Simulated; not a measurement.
# Phonon branches of BaRu₂As₂

BaRu₂As₂, tetragonal, space group I4/mmm (No. 139), with a = 4.143 Å and c = 12.052 Å. The plot shows phonons computed with PBEsol from force constants that density-functional perturbation theory gave on 4 × 4 × 4 wavevectors (a plane-wave cutoff of 420 eV and 12 × 12 × 12 k-points), at the computed lattice constants.

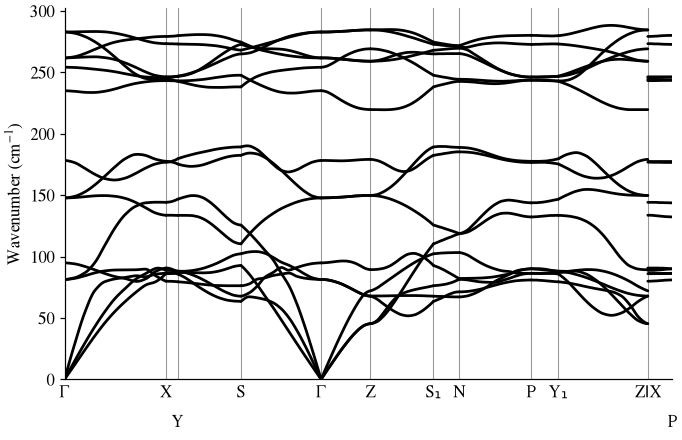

With five atoms in the primitive cell there are 15 branches, three of them acoustic. A gap from 190 to 220 cm⁻¹ parts the lower 9 branches from the upper 6 on these lines. Along Γ–Z, for example, the two lowest branches coincide: they are the transverse acoustic pair, which reaches 45.3 cm⁻¹ at Z. The zero-point energy comes to 32 meV per atom.

Run time: 52 s on 1 × NVIDIA GB200 (shared by up to 2 runs) with 16 threads of Arm Neoverse V2, shared host (DFPT phonons, PBEsol, BaAs2Ru2, 5 atoms, k-mesh 12×12×12, cutoff 420 eV, q-mesh 4×4×4).
